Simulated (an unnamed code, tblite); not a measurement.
**The cluster B₂H: spin states and exact exchange**

Is the doublet the ground state of the cluster B₂H? Other spin states are computed and compared level by level.

Method: as each input shows; program: unnamed code, Gaussian basis.

Levels to be run: quartet, relaxed (GFN1-xTB, GFN2-xTB, PBE0-D4/def2-TZVP, PBE-D4/def2-TZVP, r2SCAN-D4/def2-TZVP, B3LYP-D4/def2-TZVP, HSE06-D4/def2-TZVP, ωB97X-V/def2-TZVP, LC-ωPBE/def2-TZVP, B97M-V/def2-TZVP, LC-ωPBE(0.10)/def2-TZVP, LC-ωPBE(0.15)/def2-TZVP, LC-ωPBE(0.20)/def2-TZVP, LC-ωPBE(0.30)/def2-TZVP, HF/STO-3G, CCSD(T)/def2-TZVPP, MP2/def2-TZVP, RPA/def2-TZVP); the doublet's energies come from earlier runs.

### Step 1. The geometry

The geometry is that of the doublet, from an earlier relaxation (PBE0-D4/def2-TZVP). At that level it is the lowest of the isomers that a small search found.

3 atoms, charge 0, spin multiplicity 2.

Atoms are counted from 1 here; the program's logs count them from 0.

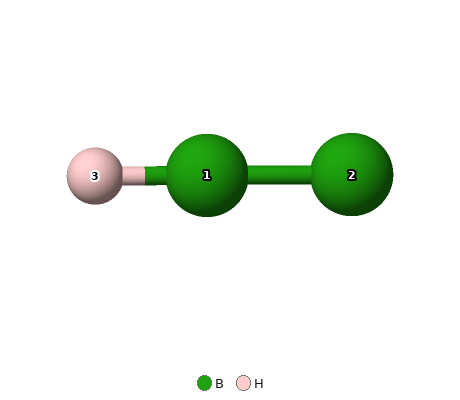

The structure; boron green, hydrogen pink; atoms are numbered from 1 in the order of the file.

### Step 2. Relaxing the quartet

File in.yaml:

```yaml
crystal:
  periodic: [false, false, false]
  atoms:
    - {symbol: B, position_ang: [-0.044331, -0.013558, -0.105342]}
    - {symbol: B, position_ang: [0.541360, 0.166824, 1.288599]}
    - {symbol: H, position_ang: [-0.497028, -0.153265, -1.183257]}
basis:
  gaussian: {orbitals: def2-TZVP}
magnetization: {spin_polarized: true, initial_magnetization: 3}
hamiltonian: {xc: pbe0, dispersion: d4}
scf: {omitted_lower_state_checks: [starts]}
output: {orbitals: {seedname: orbitals}}
relax: {f_tol: 0.02, max_steps: 100}
```

On the command line:

```sh
$ dft run in.yaml --threads 4 --pin off --events-out ev --progress --plain --max-ram 3916MiB
```

What it wrote, cut to the lines that bear on the results:

```text
Functional definition: PBE0
  name "PBE0"
  cite "Adamo & Barone, J. Chem. Phys. 110, 6158 (1999) doi:10.1063/1.478522"
  cite "Perdew, Burke & Ernzerhof, Phys. Rev. Lett. 77, 3865 (1996) doi:10.1103/PhysRevLett.77.3865"
  parent pbe
[...]
382 factors; their error is unknown
[...]
mean field -1361.47822353 eV, -50.0334018716 hartree, gradient 5.8e-5 eV, S^2 3.752831; 0 other end points of the search recorded, 0 dependent functions left out
[...]
reference -1361.47825233 eV, -50.0334029299 hartree; 7, 4 occupied and 61, 64 virtual orbitals, 382 factors
relax step   1: F+E_penalty+E_count = -1361.50411198 eV  Δ(F+E_penalty+E_count) = +0.000e0 eV  max|allowed force component| = 9.108e-2 eV/Å  Δτ_max = 0.0000 Å  (23 SCF iters, accepted)
[...]
relax step   2: F+E_penalty+E_count = -1361.50420632 eV  Δ(F+E_penalty+E_count) = -9.433e-5 eV  max|allowed force component| = 2.063e-2 eV/Å  Δτ_max = 0.0010 Å  (20 SCF iters, accepted)
[...]
relax step   3: F+E_penalty+E_count = -1361.50421134 eV  Δ(F+E_penalty+E_count) = -5.025e-6 eV  max|allowed force component| = 1.184e-4 eV/Å  Δτ_max = 0.0003 Å  (20 SCF iters, accepted)
[...]
382 factors; their error is unknown
mean field -1361.47832059 eV, -50.0334054386 hartree, gradient 2.9e-5 eV, S^2 3.752830; 0 other end points of the search recorded, 0 dependent functions left out
[...]
reference -1361.47834938 eV, -50.0334064966 hartree; 7, 4 occupied and 61, 64 virtual orbitals, 382 factors
Total energy: -1361.50424013 eV, -50.0343579642 hartree
Atom 0 at    -0.043879    -0.013496    -0.104402 Å, force     0.000093    -0.000118    -0.000035 eV/Å
Atom 1 at     0.540845     0.166700     1.287433 Å, force    -0.000023     0.000057     0.000058 eV/Å
Atom 2 at    -0.496965    -0.153202    -1.183031 Å, force    -0.000071     0.000061    -0.000023 eV/Å
Dipole moment:    -0.041772    -0.012876    -0.099436 e Å
Checks for a lower state left out: starts
```

Run time: 0.95 s. Hardware: 4 threads of Arm Neoverse V2, shared host.

The steps of the relaxation:

```
step  energy from step 1 (eV)  largest force component (eV/Å)
   1                   0.0000                          0.0911
   2                  -0.0001                          0.0206
   3                  -0.0001                          0.0001
```

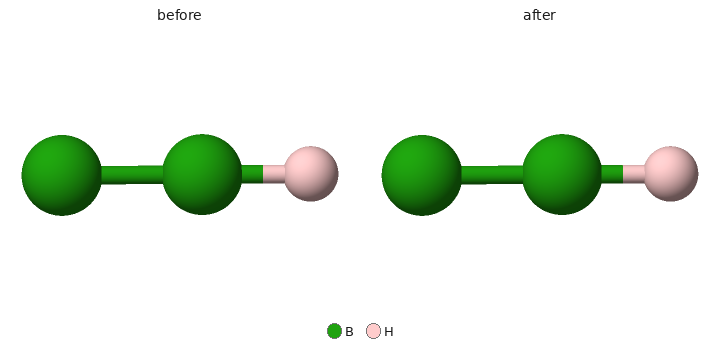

Before and after, at one scale.

Distances of close pairs at the start and the end, largest changes first:

```
 bond  before (Å)  after (Å)  change (Å)
B1–B2       1.523      1.520      -0.002
B1–H3       1.177      1.178      +0.001
```

### Step 3. Quartet, GFN1-xTB

Tight binding, by tblite at 300 K electronic temperature and without a spin-polarisation term:

```python
tblite.interface.Calculator('GFN1-xTB', numbers, positions, charge=0, uhf=3).singlepoint()
```

Energy -84.8967 eV.

### Step 4. Quartet, GFN2-xTB

Tight binding, by tblite at 300 K electronic temperature and without a spin-polarisation term:

```python
tblite.interface.Calculator('GFN2-xTB', numbers, positions, charge=0, uhf=3).singlepoint()
```

Energy -74.1233 eV.

### Step 5. Quartet, PBE0-D4/def2-TZVP

start.molden holds the orbitals of an earlier run on this state, given as this run's starting guess.

File in.yaml:

```yaml
crystal:
  periodic: [false, false, false]
  atoms:
    - {symbol: B, position_ang: [-0.043879, -0.013496, -0.104402]}
    - {symbol: B, position_ang: [0.540845, 0.166700, 1.287433]}
    - {symbol: H, position_ang: [-0.496965, -0.153202, -1.183031]}
basis:
  gaussian: {orbitals: def2-TZVP, initial_orbitals: start.molden}
magnetization: {spin_polarized: true, initial_magnetization: 3}
hamiltonian: {xc: pbe0, dispersion: d4}
output: {orbitals: {seedname: orbitals}}
```

The command is unchanged.

What it wrote:

```text
Functional definition: PBE0
  name "PBE0"
  cite "Adamo & Barone, J. Chem. Phys. 110, 6158 (1999) doi:10.1063/1.478522"
  cite "Perdew, Burke & Ernzerhof, Phys. Rev. Lett. 77, 3865 (1996) doi:10.1103/PhysRevLett.77.3865"
  parent pbe
  parameter a = 0.25
  parameter kappa = 0.804
  parameter beta = 0.06672455060314922
  exchange = (1 - a)*pbe_x(kappa = kappa, mu = beta*pi^2/3) + a*exact_x
  correlation = pbe_c(beta = beta)
382 factors; their error is unknown
mean field evaluation 1: about -1361.4786 eV, gradient 9.8e-2 eV
mean field evaluation 2: about -1361.4783 eV, gradient 3.3e-5 eV
mean field evaluation 4: about -1360.4423 eV, gradient 1.2e1 eV
mean field evaluation 8: about -1361.4776 eV, gradient 1.0e-1 eV
mean field evaluation 16: about -1361.4783 eV, gradient 5.7e-5 eV
mean field -1361.47832059 eV, -50.0334054386 hartree, gradient 3.3e-5 eV, S^2 3.752830; 1 other end points of the search recorded, 0 dependent functions left out
reference -1361.47834938 eV, -50.0334064966 hartree; 7, 4 occupied and 61, 64 virtual orbitals, 382 factors
Total energy: -1361.50424013 eV, -50.0343579642 hartree
```

Run time: 0.3 s. Hardware: 4 threads of Arm Neoverse V2, shared host.

HOMO -7.03 eV, LUMO -2.74 eV (over both spins); ⟨S²⟩ 3.753 (pure: 3.75).

### Step 6. Quartet, PBE-D4/def2-TZVP

Edit in.yaml of step 5 so:

```diff
@@ -9,3 +9,4 @@
 magnetization: {spin_polarized: true, initial_magnetization: 3}
-hamiltonian: {xc: pbe0, dispersion: d4}
+hamiltonian: {xc: pbe, dispersion: d4}
+scf: {omitted_lower_state_checks: [starts]}
 output: {orbitals: {seedname: orbitals}}
```

Launched as before.

What it wrote:

```text
Functional definition: PBE
  name "PBE"
  cite "Perdew, Burke & Ernzerhof, Phys. Rev. Lett. 77, 3865 (1996) doi:10.1103/PhysRevLett.77.3865"
  parent pbe
  parameter kappa = 0.804
  parameter beta = 0.06672455060314922
  exchange = pbe_x(kappa = kappa, mu = beta*pi^2/3)
  correlation = pbe_c(beta = beta)
these checks for a lower state are left out or cut short: starts
382 factors; their error is unknown
mean field evaluation 1: about -1361.0795 eV, gradient 2.7e0 eV
mean field evaluation 2: about -1361.1010 eV, gradient 2.3e-2 eV
mean field evaluation 4: about -1361.0945 eV, gradient 6.6e-5 eV
mean field evaluation 8: about -1361.0945 eV, gradient 1.2e-5 eV
mean field -1361.09447985 eV, -50.0192995516 hartree, gradient 1.2e-5 eV, S^2 3.752763; 0 other end points of the search recorded, 0 dependent functions left out
reference -1361.09451807 eV, -50.0193009559 hartree; 7, 4 occupied and 61, 64 virtual orbitals, 382 factors
Total energy: -1361.12599975 eV, -50.0204578866 hartree
Checks for a lower state left out: starts
```

Wall time 0.3 s (4 threads of Arm Neoverse V2, shared host).

Report: HOMO -5.99 eV, LUMO -3.84 eV (over both spins); ⟨S²⟩ 3.753 (pure: 3.75).

### Step 7. Quartet, r2SCAN-D4/def2-TZVP

Edit in.yaml of step 6 so:

```diff
@@ -9,3 +9,3 @@
 magnetization: {spin_polarized: true, initial_magnetization: 3}
-hamiltonian: {xc: pbe, dispersion: d4}
+hamiltonian: {xc: r2scan, dispersion: d4}
 scf: {omitted_lower_state_checks: [starts]}
```

Same command.

What it wrote:

```text
Functional definition: r2SCAN
  name "r2SCAN"
  cite "Furness, Kaplan, Ning, Perdew & Sun, J. Phys. Chem. Lett. 11, 8208 (2020) doi:10.1021/acs.jpclett.0c02405"
  cite "Furness, Kaplan, Ning, Perdew & Sun, J. Phys. Chem. Lett. 11, 9248 (2020) doi:10.1021/acs.jpclett.0c03077"
  parent r2scan
  parameter k0 = 0.174
  parameter k1 = 0.065
  parameter a1 = 4.9479
  exchange = r2scan_x(k0 = k0, k1 = k1, a1 = a1)
  correlation = r2scan_c
these checks for a lower state are left out or cut short: starts
382 factors; their error is unknown
mean field evaluation 1: about -1362.6961 eV, gradient 2.0e0 eV
mean field evaluation 2: about -1362.7110 eV, gradient 1.4e-2 eV
mean field evaluation 4: about -1362.7036 eV, gradient 4.6e-5 eV
mean field evaluation 8: about -1362.7036 eV, gradient 1.7e-5 eV
mean field -1362.70357652 eV, -50.0784327636 hartree, gradient 1.7e-5 eV, S^2 3.755155; 0 other end points of the search recorded, 0 dependent functions left out
reference -1362.70359135 eV, -50.0784333083 hartree; 7, 4 occupied and 61, 64 virtual orbitals, 382 factors
Total energy: -1362.71022884 eV, -50.0786772318 hartree
Checks for a lower state left out: starts
```

Run time: 0.65 s. Hardware: 4 threads of Arm Neoverse V2, shared host.

Report: HOMO -6.26 eV, LUMO -3.26 eV (over both spins); ⟨S²⟩ 3.755 (pure: 3.75).

### Step 8. Quartet, B3LYP-D4/def2-TZVP

Edit in.yaml of step 7 so:

```diff
@@ -9,3 +9,3 @@
 magnetization: {spin_polarized: true, initial_magnetization: 3}
-hamiltonian: {xc: r2scan, dispersion: d4}
+hamiltonian: {xc: {name: B3LYP}, dispersion: d4}
 scf: {omitted_lower_state_checks: [starts]}
```

The command is unchanged.

What it wrote, cut to the lines that bear on the results:

```text
Functional definition: B3LYP
  name "B3LYP"
  cite "Stephens, Devlin, Chabalowski & Frisch, J. Phys. Chem. 98, 11623 (1994) doi:10.1021/j100096a001"
  cite "Becke, Phys. Rev. A 38, 3098 (1988) doi:10.1103/PhysRevA.38.3098"
  cite "Lee, Yang & Parr, Phys. Rev. B 37, 785 (1988) doi:10.1103/PhysRevB.37.785"
  cite "Vosko, Wilk & Nusair, Can. J. Phys. 58, 1200 (1980) doi:10.1139/p80-159"
[...]
382 factors; their error is unknown
[...]
mean field -1363.64013022 eV, -50.1128504770 hartree, gradient 1.3e-5 eV, S^2 3.752137; 0 other end points of the search recorded, 0 dependent functions left out
reference -1363.64032486 eV, -50.1128576300 hartree; 7, 4 occupied and 61, 64 virtual orbitals, 382 factors
Total energy: -1363.69227691 eV, -50.1147668327 hartree
Checks for a lower state left out: starts
```

Run time: 0.3 s. Hardware: 4 threads of Arm Neoverse V2, shared host.

Report: HOMO -6.65 eV, LUMO -3.26 eV (over both spins); ⟨S²⟩ 3.752 (pure: 3.75).

### Step 9. Quartet, HSE06-D4/def2-TZVP

Edit in.yaml of step 8 so:

```diff
@@ -9,3 +9,3 @@
 magnetization: {spin_polarized: true, initial_magnetization: 3}
-hamiltonian: {xc: {name: B3LYP}, dispersion: d4}
+hamiltonian: {xc: hse06, dispersion: d4}
 scf: {omitted_lower_state_checks: [starts]}
```

Same command.

What it wrote, cut to the lines that bear on the results:

```text
Functional definition: HSE06
  name "HSE06"
  cite "Heyd, Scuseria & Ernzerhof, J. Chem. Phys. 118, 8207 (2003) doi:10.1063/1.1564060"
  cite "Krukau, Vydrov, Izmaylov & Scuseria, J. Chem. Phys. 125, 224106 (2006) doi:10.1063/1.2404663"
  cite "Heyd & Scuseria, J. Chem. Phys. 120, 7274 (2004) doi:10.1063/1.1668634"
  cite "Ernzerhof & Perdew, J. Chem. Phys. 109, 3313 (1998) doi:10.1063/1.476928"
  cite "Perdew, Burke & Ernzerhof, Phys. Rev. Lett. 77, 3865 (1996) doi:10.1103/PhysRevLett.77.3865"
  parent pbe
[...]
  # The whole range is PBE's own exchange, as in plane waves. The composition of these papers is wPBEh.
[...]
382 factors; their error is unknown
34 factors; integrals over basis functions are off by at most 3.6e-5 eV
[...]
mean field -1361.37271493 eV, -50.0295245023 hartree, gradient 2.6e-5 eV, S^2 3.752830; 0 other end points of the search recorded, 0 dependent functions left out
reference -1361.37275332 eV, -50.0295259129 hartree; 7, 4 occupied and 61, 64 virtual orbitals, 382 factors
Total energy: -1361.39680335 eV, -50.0304097352 hartree
Checks for a lower state left out: starts
```

Wall time 0.35 s (4 threads of Arm Neoverse V2, shared host).

Report: HOMO -6.62 eV, LUMO -3.12 eV (over both spins); ⟨S²⟩ 3.753 (pure: 3.75).

### Step 10. Quartet, ωB97X-V/def2-TZVP

Edit in.yaml of step 9 so:

```diff
@@ -9,3 +9,3 @@
 magnetization: {spin_polarized: true, initial_magnetization: 3}
-hamiltonian: {xc: hse06, dispersion: d4}
+hamiltonian: {xc: {name: wB97X-V}}
 scf: {omitted_lower_state_checks: [starts]}
```

Same command.

What it wrote, cut to the lines that bear on the results:

```text
Functional definition: wB97X-V
  name "wB97X-V"
  cite "Mardirossian & Head-Gordon, Phys. Chem. Chem. Phys. 16, 9904 (2014) doi:10.1039/C3CP54374A"
  cite "Becke, J. Chem. Phys. 107, 8554 (1997) doi:10.1063/1.475007"
  cite "Vydrov & Van Voorhis, J. Chem. Phys. 133, 244103 (2010) doi:10.1063/1.3521275"
[...]
      + integral(e_c_pw_opposite_spin*poly(b97_u_opposite, cos0, cos1)) + vv10(b, c)
[...]
382 factors; their error is unknown
113 factors; integrals over basis functions are off by at most 2.9e-5 eV
[...]
mean field -1362.84677562 eV, -50.0836952331 hartree, gradient 2.2e-5 eV, S^2 3.751361; 0 other end points of the search recorded, 0 dependent functions left out
reference -1362.84677703 eV, -50.0836952851 hartree; 7, 4 occupied and 61, 64 virtual orbitals, 382 factors
Total energy: -1362.84677703 eV, -50.0836952851 hartree
Checks for a lower state left out: starts
```

Wall time 0.8 s (4 threads of Arm Neoverse V2, shared host).

HOMO -9.13 eV, LUMO -0.82 eV (over both spins); ⟨S²⟩ 3.751 (pure: 3.75).

### Step 11. Quartet, LC-ωPBE/def2-TZVP

Edit in.yaml of step 10 so:

```diff
@@ -9,3 +9,3 @@
 magnetization: {spin_polarized: true, initial_magnetization: 3}
-hamiltonian: {xc: {name: wB97X-V}}
+hamiltonian: {xc: {name: LC-wPBE}}
 scf: {omitted_lower_state_checks: [starts]}
```

Launched as before.

What it wrote, cut to the lines that bear on the results:

```text
Functional definition: LC-wPBE
  name "LC-wPBE"
  cite "Vydrov & Scuseria, J. Chem. Phys. 125, 234109 (2006) doi:10.1063/1.2409292"
  cite "Heyd & Scuseria, J. Chem. Phys. 120, 7274 (2004) doi:10.1063/1.1668634"
  cite "Ernzerhof & Perdew, J. Chem. Phys. 109, 3313 (1998) doi:10.1063/1.476928"
  cite "Perdew, Burke & Ernzerhof, Phys. Rev. Lett. 77, 3865 (1996) doi:10.1103/PhysRevLett.77.3865"
  parent pbe
[...]
382 factors; their error is unknown
156 factors; integrals over basis functions are off by at most 6.8e-5 eV
[...]
mean field -1362.05155870 eV, -50.0544715506 hartree, gradient 2.3e-5 eV, S^2 3.753155; 0 other end points of the search recorded, 0 dependent functions left out
reference -1362.05155871 eV, -50.0544715509 hartree; 7, 4 occupied and 61, 64 virtual orbitals, 382 factors
Total energy: -1362.05155871 eV, -50.0544715509 hartree
Checks for a lower state left out: starts
```

Wall time 0.4 s (4 threads of Arm Neoverse V2, shared host).

HOMO -9.71 eV, LUMO -0.31 eV (over both spins); ⟨S²⟩ 3.753 (pure: 3.75).

### Step 12. Quartet, B97M-V/def2-TZVP

Edit in.yaml of step 11 so:

```diff
@@ -9,3 +9,3 @@
 magnetization: {spin_polarized: true, initial_magnetization: 3}
-hamiltonian: {xc: {name: LC-wPBE}}
+hamiltonian: {xc: {name: B97M-V}}
 scf: {omitted_lower_state_checks: [starts]}
```

Launched as before.

What it wrote, cut to the lines that bear on the results:

```text
Functional definition: B97M-V
  name "B97M-V"
  cite "Mardirossian & Head-Gordon, J. Chem. Phys. 142, 074111 (2015) doi:10.1063/1.4907719"
  cite "Becke, J. Chem. Phys. 107, 8554 (1997) doi:10.1063/1.475007"
  cite "Vydrov & Van Voorhis, J. Chem. Phys. 133, 244103 (2010) doi:10.1063/1.3521275"
  # Of w^i u^j: cxij and so on, Table III.
[...]
  gx(w, u) = cx00 + cx01*u + cx02*u^2 + (cx10 + cx11*u)*w
  gss(w, u) = css00 + css02*u^2 + css10*w + (css32*w^3 + css42*w^4)*u^2
  gos(w, u) = cos00 + cos01*u + cos03*u^3 + cos10*w + cos32*w^3*u^2
[...]
      + integral(e_c_pw_mod_opposite_spin*gos(b97_w_opposite, b97_u_opposite)) + vv10(b, c)
[...]
382 factors; their error is unknown
[...]
mean field -1364.14836778 eV, -50.1315278631 hartree, gradient 2.0e-5 eV, S^2 3.755153; 0 other end points of the search recorded, 0 dependent functions left out
reference -1364.14842250 eV, -50.1315298738 hartree; 7, 4 occupied and 61, 64 virtual orbitals, 382 factors
Total energy: -1364.14842250 eV, -50.1315298738 hartree
Checks for a lower state left out: starts
```

Wall time 0.8 s (4 threads of Arm Neoverse V2, shared host).

Report: HOMO -6.08 eV, LUMO -3.70 eV (over both spins); ⟨S²⟩ 3.755 (pure: 3.75).

### Step 13. Quartet, LC-ωPBE(0.10)/def2-TZVP

Edit in.yaml of step 12 so:

```diff
@@ -9,3 +9,3 @@
 magnetization: {spin_polarized: true, initial_magnetization: 3}
-hamiltonian: {xc: {name: B97M-V}}
+hamiltonian: {xc: {name: LC-wPBE, parameters: {omega: 0.1/bohr}}}
 scf: {omitted_lower_state_checks: [starts]}
```

Launched as before.

What it wrote, cut to the lines that bear on the results:

```text
Functional definition: LC-wPBE
  name "LC-wPBE"
  cite "Vydrov & Scuseria, J. Chem. Phys. 125, 234109 (2006) doi:10.1063/1.2409292"
  cite "Heyd & Scuseria, J. Chem. Phys. 120, 7274 (2004) doi:10.1063/1.1668634"
  cite "Ernzerhof & Perdew, J. Chem. Phys. 109, 3313 (1998) doi:10.1063/1.476928"
  cite "Perdew, Burke & Ernzerhof, Phys. Rev. Lett. 77, 3865 (1996) doi:10.1103/PhysRevLett.77.3865"
  parent pbe
[...]
  with omega = 0.1/bohr from the input
[...]
382 factors; their error is unknown
33 factors; integrals over basis functions are off by at most 1.9e-5 eV
[...]
mean field -1361.49225466 eV, -50.0339175061 hartree, gradient 1.5e-5 eV, S^2 3.752737; 0 other end points of the search recorded, 0 dependent functions left out
reference -1361.49225483 eV, -50.0339175122 hartree; 7, 4 occupied and 61, 64 virtual orbitals, 382 factors
Total energy: -1361.49225483 eV, -50.0339175122 hartree
Checks for a lower state left out: starts
```

Run time: 0.5 s. Hardware: 4 threads of Arm Neoverse V2, shared host.

From the report: HOMO -7.47 eV, LUMO -2.41 eV (over both spins); ⟨S²⟩ 3.753 (pure: 3.75).

### Step 14. Quartet, LC-ωPBE(0.15)/def2-TZVP

Edit in.yaml of step 13 so:

```diff
@@ -9,3 +9,3 @@
 magnetization: {spin_polarized: true, initial_magnetization: 3}
-hamiltonian: {xc: {name: LC-wPBE, parameters: {omega: 0.1/bohr}}}
+hamiltonian: {xc: {name: LC-wPBE, parameters: {omega: 0.15/bohr}}}
 scf: {omitted_lower_state_checks: [starts]}
```

Launched as before.

What it wrote, cut to the lines that bear on the results:

```text
Functional definition: LC-wPBE
  name "LC-wPBE"
  cite "Vydrov & Scuseria, J. Chem. Phys. 125, 234109 (2006) doi:10.1063/1.2409292"
  cite "Heyd & Scuseria, J. Chem. Phys. 120, 7274 (2004) doi:10.1063/1.1668634"
  cite "Ernzerhof & Perdew, J. Chem. Phys. 109, 3313 (1998) doi:10.1063/1.476928"
  cite "Perdew, Burke & Ernzerhof, Phys. Rev. Lett. 77, 3865 (1996) doi:10.1103/PhysRevLett.77.3865"
  parent pbe
[...]
  with omega = 0.15/bohr from the input
[...]
382 factors; their error is unknown
57 factors; integrals over basis functions are off by at most 9.4e-6 eV
[...]
mean field -1361.62231241 eV, -50.0386970404 hartree, gradient 1.8e-5 eV, S^2 3.752720; 0 other end points of the search recorded, 0 dependent functions left out
reference -1361.62231247 eV, -50.0386970427 hartree; 7, 4 occupied and 61, 64 virtual orbitals, 382 factors
Total energy: -1361.62231247 eV, -50.0386970427 hartree
Checks for a lower state left out: starts
```

Wall time 0.4 s (4 threads of Arm Neoverse V2, shared host).

HOMO -8.09 eV, LUMO -1.83 eV (over both spins); ⟨S²⟩ 3.753 (pure: 3.75).

### Step 15. Quartet, LC-ωPBE(0.20)/def2-TZVP

Edit in.yaml of step 14 so:

```diff
@@ -9,3 +9,3 @@
 magnetization: {spin_polarized: true, initial_magnetization: 3}
-hamiltonian: {xc: {name: LC-wPBE, parameters: {omega: 0.15/bohr}}}
+hamiltonian: {xc: {name: LC-wPBE, parameters: {omega: 0.2/bohr}}}
 scf: {omitted_lower_state_checks: [starts]}
```

Same command.

What it wrote, cut to the lines that bear on the results:

```text
Functional definition: LC-wPBE
  name "LC-wPBE"
  cite "Vydrov & Scuseria, J. Chem. Phys. 125, 234109 (2006) doi:10.1063/1.2409292"
  cite "Heyd & Scuseria, J. Chem. Phys. 120, 7274 (2004) doi:10.1063/1.1668634"
  cite "Ernzerhof & Perdew, J. Chem. Phys. 109, 3313 (1998) doi:10.1063/1.476928"
  cite "Perdew, Burke & Ernzerhof, Phys. Rev. Lett. 77, 3865 (1996) doi:10.1103/PhysRevLett.77.3865"
  parent pbe
[...]
  with omega = 0.2/bohr from the input
[...]
382 factors; their error is unknown
67 factors; integrals over basis functions are off by at most 8.7e-5 eV
[...]
mean field -1361.75409472 eV, -50.0435399510 hartree, gradient 2.4e-5 eV, S^2 3.752724; 0 other end points of the search recorded, 0 dependent functions left out
reference -1361.75409476 eV, -50.0435399523 hartree; 7, 4 occupied and 61, 64 virtual orbitals, 382 factors
Total energy: -1361.75409476 eV, -50.0435399523 hartree
Checks for a lower state left out: starts
```

Run time: 0.4 s. Hardware: 4 threads of Arm Neoverse V2, shared host.

Report: HOMO -8.59 eV, LUMO -1.35 eV (over both spins); ⟨S²⟩ 3.753 (pure: 3.75).

[end of part 1 of 2]
